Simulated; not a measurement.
## SrSnO3 (Pm-3m): band gap by G0W0 on LDA

How far does one-shot GW move the LDA gap of SrSnO3 (Pm-3m)?

Calculated with an electronic-structure code; LDA, then G0W0 on it, plane waves, PAW.

The database entry behind the starting cell is an old determination (1946), so it need not match the best structure at ambient conditions.

## (1) The structure

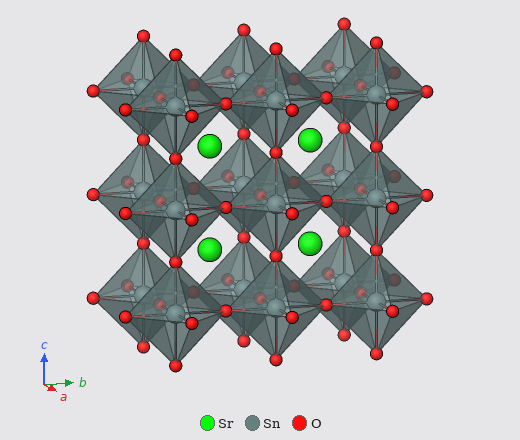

Start, viewed slightly off an axis; strontium green, tin teal, oxygen red. 1×2×2 cells are drawn. Some periodic images of atoms are drawn too.

Coordinates:

```cif
data_structure
_symmetry_space_group_name_H-M 'P 1'
_symmetry_Int_Tables_number 1
_cell_length_a 4.0254
_cell_length_b 4.0254
_cell_length_c 4.0254
_cell_angle_alpha 90.000
_cell_angle_beta 90.000
_cell_angle_gamma 90.000
_cell_volume 65.23
loop_
_atom_site_label
_atom_site_type_symbol
_atom_site_fract_x
_atom_site_fract_y
_atom_site_fract_z
_atom_site_occupancy
Sr1 Sr 0.50000 0.50000 0.50000 1
Sn2 Sn 0.00000 0.00000 0.00000 1
O3 O 0.50000 0.00000 0.00000 1
O4 O 0.00000 0.50000 0.00000 1
O5 O 0.00000 0.00000 0.50000 1
```

The cell and positions come from the Crystallography Open Database and are kept as given unless a step says otherwise. The default PAW set here is soft_2. Its files were made with PBE.

## (2) The LDA band structure

Levels along a band path and on the mesh show where this functional puts the band edges.

This step: DFT, LDA, plane waves, PAW.

Contents of input.yaml:

```yaml
crystal:
  lattice:
    - [4.0254, 0.0, 0.0]
    - [0.0, 4.0254, 0.0]
    - [0.0, 0.0, 4.0254]
  atoms:
    - { symbol: Sr, position: [0.5, 0.5, 0.5] }
    - { symbol: Sn, position: [0.0, 0.0, 0.0] }
    - { symbol: O, position: [0.5, 0.0, 0.0] }
    - { symbol: O, position: [0.0, 0.5, 0.0] }
    - { symbol: O, position: [0.0, 0.0, 0.5] }
kpoints:
  mp_grid: { grid: [6, 6, 6] }
  band_path:
    path:
      - [[0.0, 0.0, 0.0], [0.0, 0.5, 0.0], [0.5, 0.5, 0.0], [0.0, 0.0, 0.0], [0.5, 0.5, 0.5], [0.0, 0.5, 0.0]]
      - [[0.5, 0.5, 0.5], [0.5, 0.5, 0.0]]
    npoints: 10
hamiltonian:
  xc: lda
scf:
  occupations: { method: fermi_dirac, width: 0.02 }
  n_extra_bands: 5
output:
  eigenvalues: true
  write_density: true
  write_potential: true
  elf: true
  volumetric_format: npy
```

Run with:

```
$ dft run input.yaml --threads 3 --pin off --max-ram 92160MiB --backend cuda --events-out ev --progress --plain --runs-dir out --devices 1 --max-vram 13GiB  # rebuilt from the run's record
```

Numbers of over 12 decimals in the logs are rounded to 6 here.

What it wrote:

```text
scf.n_extra_bands = 5 over 21 filled bands (N_el = 42.0): the run solves 26 bands
GPUs: using 1 of 1 available (devices: 1).
Engine: dft, x86_64-unknown-linux-gnu
Pseudopotentials: kind: paw
Pseudopotential: Sr, paw, valence charge 10, recommended cutoff 420 eV (normal), Sr.paw
Pseudopotential: Sn, paw, valence charge 14, recommended cutoff 420 eV (normal), Sn.paw
Pseudopotential: O, paw, valence charge 6, recommended cutoff 420 eV (normal), O.paw
Functional definition: SPW92
  exchange = slater_x
  correlation = pw_c
device memory: the entry about to start is reckoned to put 0.9 GiB on a device that reports 63.9 GiB free (of which the cap on the GPU budget leaves the run 13.0 GiB)
GPU FFT provider: cuFFT
GPU libraries: cuBLAS 13.8.2, cuFFT 12.4.0, cuSOLVER 12.3.4
Crystal: 5 atoms, lattice volume = 65.227 Å³
Basis set: ecut = 420 eV, 1309 PW (Γ)
Bands: 26, of which v1, the nominal top of the filled ones, is band 21 counted from 1 (20 counted from 0)
Symmetry: 48 space group operations
Space group: Pm-3m (ITA 221), of the structure as read, at distance tolerance 4.0e-5 Å
k-points: 20 of 216
Non-local potential: Sr, projectors of the file, l = 0: 3, l = 1: 2, l = 2: 2
Non-local potential: Sn, projectors of the file, l = 0: 2, l = 1: 2, l = 2: 2, l = 3: 2
Non-local potential: O, projectors of the file, l = 0: 2, l = 1: 2, l = 2: 1
PAW form: soft (Blöchl's): semilocal exchange-correlation on the pseudo side does not see the compensation charge
PAW frozen core: Sr, regenerated for the run's functional, and the local potential with it (the file was generated under x = pbe(κ = 0.804, μ = 0.219515), c = pbe(β = 0.066725))
PAW frozen core: Sn, regenerated for the run's functional, and the local potential with it (the file was generated under x = pbe(κ = 0.804, μ = 0.219515), c = pbe(β = 0.066725))
PAW frozen core: O, regenerated for the run's functional, and the local potential with it (the file was generated under x = pbe(κ = 0.804, μ = 0.219515), c = pbe(β = 0.066725))
PAW one-centre angular grid: Sr, 110 points (default); XC on 64 Gauss nodes
PAW one-centre angular grid: Sn, 590 points (default); XC on 64 Gauss nodes
PAW one-centre angular grid: O, 110 points (default); XC on 64 Gauss nodes
Initial density: superposition of atomic densities (neutral atoms: chi_scale 0, normalization atom), corrected by the library's trained network
Initial wavefunctions: pseudopotential atomic-orbital guess
GPU buffer pool allocated for 19683 grid points (all kernels)
GPU transforms: local potential and band sums: pruned to the plane-wave sphere, on 27×27×27
Functional: x = slater, c = lda
SCF iter   1: F=—  HF=-10993.609074 eV  |F-HF|=—  |Δ(HF+E_count)|=         —  Δρ=1.74e-2  dr2=1.70e-1  ethr=1.77e-3  ⟨swp⟩=8.1  Hψ=3004  notcnv=0
preconditioner: auto → Resta (q_TF=auto, 2.535 Å⁻¹)  ε∞=3.7  [insulator: Δε(μ)=1.446 eV  Ē_g=17.652 eV  σ=0.020 eV  W_gap=1.00  n_scr=18 (ndim 8)  ℏωp=29.1 eV  f_vac=0.001  D(μ)=0.00/eV (n_scr^D=0)  ε∞_Penn≈3.7]
SCF iter   2: F=—  HF=-10993.561972 eV  |F-HF|=—  |Δ(HF+E_count)|=   4.71e-2  Δρ=4.81e-3  dr2=4.93e-3  ethr=4.04e-4  ⟨swp⟩=2.1  Hψ=907  notcnv=0  defer=17
SCF iter   3: F=—  HF=-10993.560184 eV  |F-HF|=—  |Δ(HF+E_count)|=   1.79e-3  Δρ=2.08e-3  dr2=1.51e-3  ethr=1.17e-5  ⟨swp⟩=2.0  Hψ=930  notcnv=0  defer=20
SCF iter   4: F=—  HF=-10993.559730 eV  |F-HF|=—  |Δ(HF+E_count)|=   4.54e-4  Δρ=5.96e-4  dr2=1.15e-4  ethr=3.60e-6  ⟨swp⟩=1.6  Hψ=664  notcnv=0  defer=20
SCF iter   5: F=—  HF=-10993.559702 eV  |F-HF|=—  |Δ(HF+E_count)|=   2.77e-5  Δρ=7.51e-5  dr2=2.40e-6  ethr=2.75e-7  ⟨swp⟩=2.9  Hψ=910  notcnv=0  defer=20
SCF iter   6: F=—  HF=-10993.559856 eV  |F-HF|=—  |Δ(HF+E_count)|=   1.54e-4  Δρ=7.09e-6  dr2=4.53e-8  ethr=2.38e-10  ⟨swp⟩=7.1  Hψ=2072  notcnv=0
SCF iter   7: F=-10993.559856 eV  HF=-10993.559856 eV  |F-HF|=2.66e-10  |Δ(HF+E_count)|=   2.22e-9  Δρ=1.22e-6  dr2=8.62e-10  ethr=1.08e-10  ⟨swp⟩=1.0  Hψ=1314  notcnv=0
SCF 1 converged in 7 iterations: F = -10993.559856 eV  dr2 = 8.62e-10
  greatest PAW one-centre occupation: 0.998 electrons in one spin orbital (limit 2), on the Sn atom at site 1 (counted from 0), in its partial waves of l = 2
device memory: the entry about to start is reckoned to put 1.5 GiB on a device that reports 63.1 GiB free (of which the cap on the GPU budget leaves the run 13.0 GiB)
NSCF: frozen V_eff on 62 k-points, pencils in batches of 32, up to order 116
SCF converged after 7 iterations
Free energy (F): -10993.559856 eV
Harris-Foulkes:  -10993.559856 eV  (|F-HF|=2.66e-10)
Internal energy: -10993.559856 eV  (E = F + TS)
E sigma→0 (E₀):  -10993.559856 eV
Fermi energy:    10.366926 eV
--- Per-component energies (eV) ---
  E_band       = -93.395738
  E_kinetic    = 963.412307
  E_local      = -2355.375908  (includes V_loc(G=0)·N_el)
  E_nonlocal   = 331.595848
  E_hartree    = 1018.102044
  E_xc         = -767.334454
  E_vxc        = -540.223553  (∫ρ·V_xc dr)
  E_paw        = -7046.537202  (= ΣΔE_a)
  E_vpaw       = -529.015954  (= ΣTr[D̂ρ^β])
  E_aug_tail   = 0.007428  (compensation charges beyond the density's cutoff)
  E_ewald      = -3138.439715
  E_core_change = 1.009798  (= ΣΔE_core)
  E_smearing   = -0.000000  (= −TS)
  E_closure    = -0.000000  (closes the sum)
  Σ components = -10993.559856   (vs F -10993.559856, Δ=0.00e0)
--- Band table (eV; the first three rows and the last of 20) ---
  k-point 0: bands = [... 17 lower, 8.4027, 8.6751, 8.6751, 8.6751, 11.1612, 14.6622, 14.6622, 15.4190, ... 1 higher]
  k-point 1: bands = [... 17 lower, 8.3180, 8.3180, 8.6053, 8.6053, 12.1319, 15.0555, 15.0994, 15.9825, ... 1 higher]
  k-point 2: bands = [... 17 lower, 8.2050, 8.2050, 8.4311, 8.4311, 13.9894, 15.9115, 15.9787, 17.0044, ... 1 higher]
  k-point 19: bands = [... 17 lower, 8.9329, 9.5377, 9.5377, 9.5377, 15.0931, 15.0931, 15.0931, 18.3783, ... 1 higher]
```

Wall time 6.3 s (1 × NVIDIA H100 80GB HBM3 (shared by 6 runs) with 3 threads of AMD EPYC 7R13 (Zen 3), shared host); peak memory 0.94 GiB; 2.8 s of CPU time.

The column dr2 measures how far the density is from self-consistency, as an energy; F and HF (Harris–Foulkes) agree once it is small.

Numbers from this step:

| Property | Result |
| --- | --- |
| filled bands | 21 |
| gap | 1.624 eV |
| valence top at | R |
| conduction bottom at | Γ |
| least direct gap | 2.486 eV |

Over mesh and path the gap is 1.624 eV, from k = (0.500, 0.500, 0.500) to k = Γ. The least direct gap found is 2.486 eV, at k = Γ.

Electronic bands along the path, in eV, zero at the top of the highest nominally filled band:

| point | band 18 | band 19 | band 20 | band 21 | band 22 | band 23 | band 24 | band 25 |
| --- | --- | --- | --- | --- | --- | --- | --- | --- |
| Γ | -1.14 | -0.86 | -0.86 | -0.86 | 1.62 | 5.12 | 5.12 | 5.88 |
| X | -1.32 | -1.32 | -1.26 | -1.26 | 5.62 | 6.82 | 6.90 | 7.56 |
| M | -1.76 | -1.76 | -0.62 | -0.08 | 7.11 | 7.73 | 8.50 | 8.80 |
| Γ | -1.14 | -0.86 | -0.86 | -0.86 | 1.62 | 5.12 | 5.12 | 5.88 |
| R | -0.60 | 0.00 | 0.00 | 0.00 | 5.56 | 5.56 | 5.56 | 8.84 |
| X | -1.32 | -1.32 | -1.26 | -1.26 | 5.62 | 6.82 | 6.90 | 7.56 |
| jump to R | -0.60 | 0.00 | 0.00 | 0.00 | 5.56 | 5.56 | 5.56 | 8.84 |
| M | -1.76 | -1.76 | -0.62 | -0.08 | 7.11 | 7.73 | 8.50 | 8.80 |

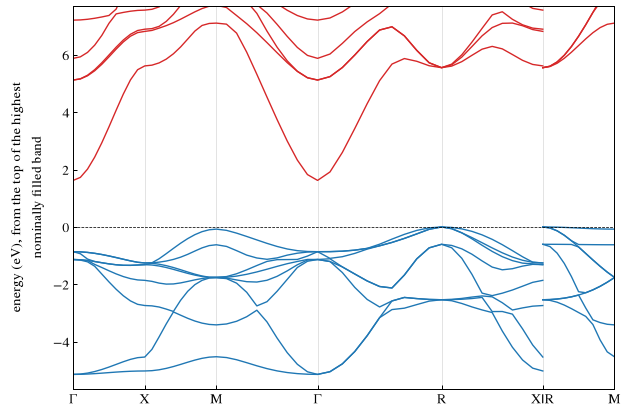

Electronic bands along the path; lines of filled and empty bands in two colours.

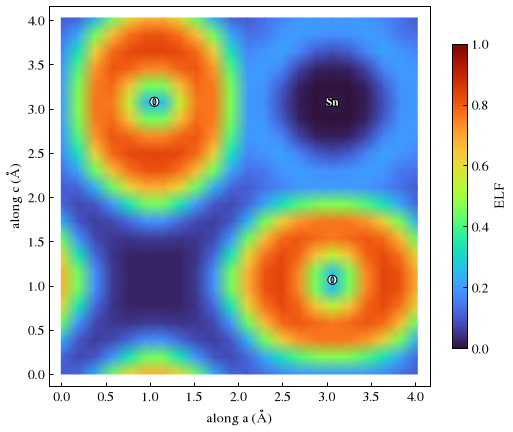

ELF in the ac plane at fractional y = 0.000, with atoms of Sn and O within 0.2 Å of it. It is the smooth field of the valence electrons, not physical close to the nuclei. The map starts off the cell's origin, so that atoms lie inside it.

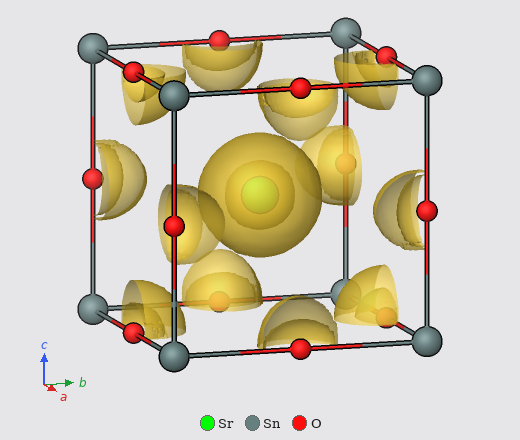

Surface of ELF = 0.79.

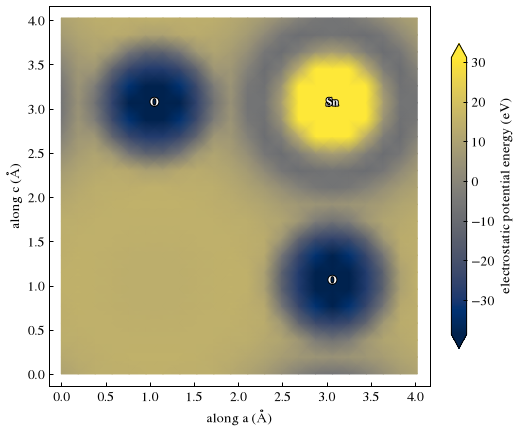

Electrostatic potential energy in the ac plane at fractional y = 0.000, with atoms of Sn and O within 0.2 Å of it. With pseudopotentials it is smooth inside the atoms' cores, unlike the true potential. The map starts off the cell's origin, so that atoms lie inside it.

## (3) The quasiparticle correction

G0W0 replaces the xc potential by a self-energy built once from the orbitals of the start. Levels are corrected in the window of bands that the input names, at points of the mesh.

This step: G0W0 on LDA, plane waves, PAW.

input.yaml, the sections that differ from step 2:

```yaml
kpoints:
  mp_grid: { grid: [4, 4, 4] }
scf:
  occupations: { method: fixed }
gw:
  n_empty_bands: 516
  ecut_chi: 230.0
  qp_bands: [v2, c2]
  qp_kpoints: band_edges
  screening: { model: contour_deformation }
# crystal, hamiltonian: as in step 2
# output: removed
```

What it wrote:

```text
GPUs: using 1 of 1 available (devices: 1).
[...]
GPU FFT provider: cuFFT
GPU libraries: cuBLAS 13.8.2, cuFFT 12.4.0, cuSOLVER 12.3.4
Crystal: 5 atoms, lattice volume = 65.227 Å³
Basis set: ecut = 420 eV, 1309 PW (Γ)
Bands: 26, of which v1, the nominal top of the filled ones, is band 21 counted from 1 (20 counted from 0)
Symmetry: 48 space group operations
[...]
k-points: 10 of 64
[...]
GPU buffer pool allocated for 19683 grid points (all kernels)
[...]
SCF iter   1: F=—  HF=-10993.607200 eV  |F-HF|=—  |Δ(HF+E_count)|=         —  Δρ=1.74e-2  dr2=1.70e-1  ethr=1.77e-3  ⟨swp⟩=5.2  Hψ=1230  notcnv=0  defer=21
[...]
SCF iter   6: F=-10993.558023 eV  HF=-10993.558023 eV  |F-HF|=3.90e-8  |Δ(HF+E_count)|=   1.10e-7  Δρ=9.77e-6  dr2=7.56e-8  ethr=2.38e-10  ⟨swp⟩=9.5  Hψ=1297  notcnv=0
SCF 1 converged in 6 iterations: F = -10993.558023 eV  dr2 = 7.56e-8
[...]
NSCF: frozen V_eff on 10 k-points, pencils in batches of 32, up to order 104
the band table was solved once the SCF had ended and its energy, with any forces and stress, was formed, with the checks that follow a solve (1255 applications of the Hamiltonian). They found nothing against the state; the energy, forces and stress were not computed again (output.eigenvalues in the input reference)
[...]
NSCF: frozen V_eff on 10 k-points
G₀W₀ screening: q 1/10
[... further progress lines ...]
SCF converged after 6 iterations
Free energy (F): -10993.558023 eV
[...]
Internal energy: -10993.558023 eV  (E = F + TS)
E sigma→0 (E₀):  -10993.558023 eV
Fermi energy:    9.538639 eV
[...]
--- Band table (eV; the first three rows and the last of 10) ---
  k-point 0: bands = [... 17 lower, 8.4035, 8.6760, 8.6760, 8.6760, 11.1609, 14.6624, 14.6624, 15.4191, ... 1 higher]
  k-point 1: bands = [... 17 lower, 8.2509, 8.2509, 8.5267, 8.5267, 13.0315, 15.4714, 15.5361, 16.6429, ... 1 higher]
  k-point 2: bands = [... 17 lower, 8.2232, 8.2232, 8.2817, 8.2817, 15.1553, 16.3590, 16.4361, 17.1009, ... 1 higher]
  k-point 9: bands = [... 17 lower, 8.9337, 9.5386, 9.5386, 9.5386, 15.0931, 15.0931, 15.0931, 18.3784, ... 1 higher]
--- G₀W₀: contour deformation, 7 samples at zero and on the imaginary axis and 2 off it, 64 q-points, 516 empty bands' worth ---
  eigenvalues of the whole cell's RPA ε∞ on this k-mesh (on a slab, of 1 + 4πα/V) = 4.2380, 4.2380, 4.2380; static W/v taken at q = 0 is 0.235959
  bands read: the sum over 537 bands ends inside a degenerate multiplet in 4 slots, whose members it reads at an even weight; the widest, k=0: bands 537 to 539 (counted from 1) at 1/3 each
  gw.qp_kpoints: band_edges: 6 of 10 stored k-points solved, in 1 pass; an edge of the gap read off the rows below is read off those points alone
    valence top: of the k-points left out ik 4 came nearest to being solved in a further pass, in band 21 (counted from 1, as in the quasiparticle table): it holds the edge there only if its correction is more favourable than any solved in that band by at least 0.557 eV; those differ by 0.068 eV
    conduction bottom: of the k-points left out ik 1 came nearest to being solved in a further pass, in band 22 (counted from 1, as in the quasiparticle table): it holds the edge there only if its correction is more favourable than any solved in that band by at least 1.871 eV; those differ by 0.424 eV
    ik  band        ε_KS         Σx   Σc(E_QP)       V_xc       Z   E_QP_lin       E_QP  E_QP is
     0    20      8.6760   -25.8473     4.3075   -20.6029  0.7539     7.7248     7.7391  root
     0    21      8.6760   -25.8473     4.3075   -20.6029  0.7539     7.7248     7.7391  root
     0    22     11.1609   -14.6987    -4.0881   -19.7025  0.8234    12.0836    12.0765  root
     0    23     14.6624    -6.2013    -4.5016   -11.7928  0.8389    15.7666    15.7523  root
     5    20      8.9174   -27.7584     3.5632   -23.3890  0.7677     8.1025     8.1113  root
     5    21      9.4628   -26.1751     4.4263   -20.7931  0.7549     8.4928     8.5071  root
     5    22     16.6481   -10.6217    -5.0565   -17.0173  0.8007    18.0166    17.9873  root
     5    23     17.2688    -8.4947    -5.0111   -14.8786  0.8120    18.6725    18.6416  root
     6    20      8.8807   -25.9331     4.2720   -20.7220  0.7556     7.9275     7.9416  root
     6    21      8.9368   -25.7830     4.5538   -20.2246  0.7522     7.9152     7.9321  root
     6    22     14.6401   -13.9873    -4.6199   -19.7470  0.8051    15.7963    15.7798  root
     6    23     16.4060    -7.5824    -4.8116   -13.6394  0.8254    17.6734    17.6513  root
     7    20      8.8073   -25.6733     4.3300   -20.3879  0.7547     7.8369     7.8519  root
     7    21      9.1066   -25.8450     4.4875   -20.3686  0.7536     8.1017     8.1177  root
     7    22     15.8362   -12.6702    -4.8530   -18.7251  0.8012    17.0597    17.0381  root
     7    23     16.4928    -9.0410    -4.7377   -15.0073  0.8191    17.7424    17.7213  root
     8    20      8.9255   -27.7792     3.5661   -23.4081  0.7676     8.1117     8.1205  root
     8    21      9.5003   -26.2663     4.4305   -20.8837  0.7549     8.5340     8.5482  root
     8    22     15.8653    -9.6192    -4.7309   -15.5696  0.8173    17.1050    17.0848  root
     8    23     16.1907    -9.5035    -4.6684   -15.3567  0.8199    17.3944    17.3755  root
     9    20      9.5386   -26.3621     4.4354   -20.9779  0.7549     8.5760     8.5900  root
     9    21      9.5386   -26.3621     4.4354   -20.9779  0.7549     8.5760     8.5900  root
     9    22     15.0931    -8.5201    -4.5878   -14.2287  0.8308    16.2289    16.2139  root
     9    23     15.0931    -8.5201    -4.5878   -14.2287  0.8308    16.2289    16.2139  root
```

Run time: 16 s. Hardware: 1 × NVIDIA H100 80GB HBM3 (shared by 6 runs) with 3 threads; peak memory 1.7 GiB; 21 s of CPU time.

This step gave:

| Item | Value |
| --- | --- |
| bands summed | 537 |
| RPA ε∞ on this mesh (eigenvalues) | 4.238, 4.238, 4.238 |
| plane waves in the screening matrix | 485 |
| q-points in the mesh | 64 |
| G0W0 gap over the corrected points | 3.487 eV |
| k of the valence top | -0.5, -0.5, -0.5 |
| k of the conduction bottom | 0, 0, 0 |
| starting gap on the mesh | 1.622 eV |
| Z at the valence top | 0.7549 |
| Z at the conduction bottom | 0.8234 |
| least direct G0W0 gap over the corrected points | 4.337 eV |

Over 6 of 10 irreducible mesh points the G0W0 gap is 3.487 eV, from k = (-0.500, -0.500, -0.500) to k = Γ. The LDA gap of this run on the mesh is 1.622 eV. The two states that bound the G0W0 gap lie that far apart at the start, so the correction of the gap is 3.487 − 1.622 = +1.865 eV. The start of this run differs from the step before in mesh (6×6×6 and 4×4×4).

Labels follow the order of the start: v1 is the top filled band, c1 the lowest empty one; levels that stay degenerate share a row, the window can cut a multiplet, doubted levels are not marked in this list, bands outside the window were not corrected, and the list may be a part of the corrected levels. The levels before and after the correction (eV, zero at the valence-band top of each column):

|  | conduction bottom | valence top |
| --- | --- | --- |
| Kohn-Sham | 1.62 | 0.00 |
| G0W0 | 3.49 | 0.00 |

|  | level | occupation | energy (eV) |
| --- | --- | --- | --- |
| Kohn-Sham | Γ v2-v1 | 2 | -0.863 |
| Kohn-Sham | Γ c1 | 0 | 1.622 |
| Kohn-Sham | Γ c2 | 0 | 5.124 |
| Kohn-Sham | (-0.5 -0.5 -0.5) v2-v1 | 2 | 0.000 |
| Kohn-Sham | (-0.5 -0.5 -0.5) c1-c2 | 0 | 5.554 |
| G0W0 | Γ v2-v1 | 2 | -0.851 |
| G0W0 | Γ c1 | 0 | 3.487 |
| G0W0 | Γ c2 | 0 | 7.162 |
| G0W0 | (-0.5 -0.5 -0.5) v2-v1 | 2 | 0.000 |
| G0W0 | (-0.5 -0.5 -0.5) c1-c2 | 0 | 7.624 |

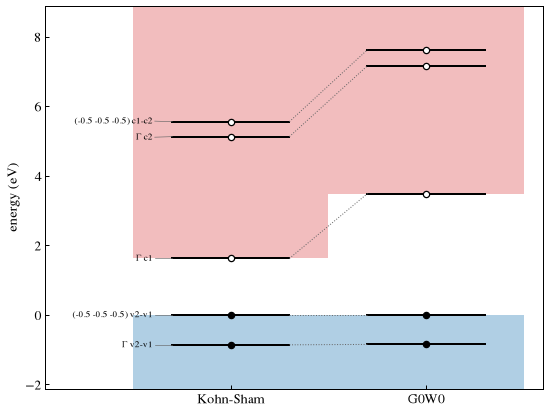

Levels before and after the correction. Shaded: valence and conduction bands. Filled marks are occupied levels, open marks empty ones.

The parts of the quasiparticle energy for the two states that bound the G0W0 gap, in eV on the run's own scale (QP = start + Σx + Σc − Vxc, with Σc at the quasiparticle energy):

| edge | k | band | start | Σx | Σc | Vxc | Z | QP |
| --- | --- | --- | --- | --- | --- | --- | --- | --- |
| valence top | (-0.500, -0.500, -0.500) | 20 | 9.539 | −26.362 | 4.435 | −20.978 | 0.755 | 8.590 |
| conduction bottom | Γ | 22 | 11.161 | −14.699 | −4.088 | −19.703 | 0.823 | 12.076 |

(Continued in part 2 of 2.)

[Paths, hosts, dates, memory and timing lines, banners, echoed tables and standing remarks are left out of the program output.]

[Logs are printed without paths, hosts, clocks, repeated set-up lines and the standing remarks that a program may print on its own settings, such as how far it seeks lower states.]

[Runs of the session that timed out or met a known fault of the program may be left out.]

[Cells called generated may have been cut or substituted from an entry of the Crystallography Open Database or the Materials Project.]

[Hosts, paths, dates, database ids (printed as entryN), source tags and the programs' standing remarks are cut or masked in the printed files.]

[Where an RPA ε∞ is given, it is that of the G0W0 mesh and is not shown converged in it. Names of k-points follow the symmetry that the program found, which can be lower than the space group named. Band edges on a path are those of the sampled points; other points can move an edge, and change direct to indirect where valleys lie close.]

[Hybrid gaps are those of their k-mesh and are not shown converged in it.]
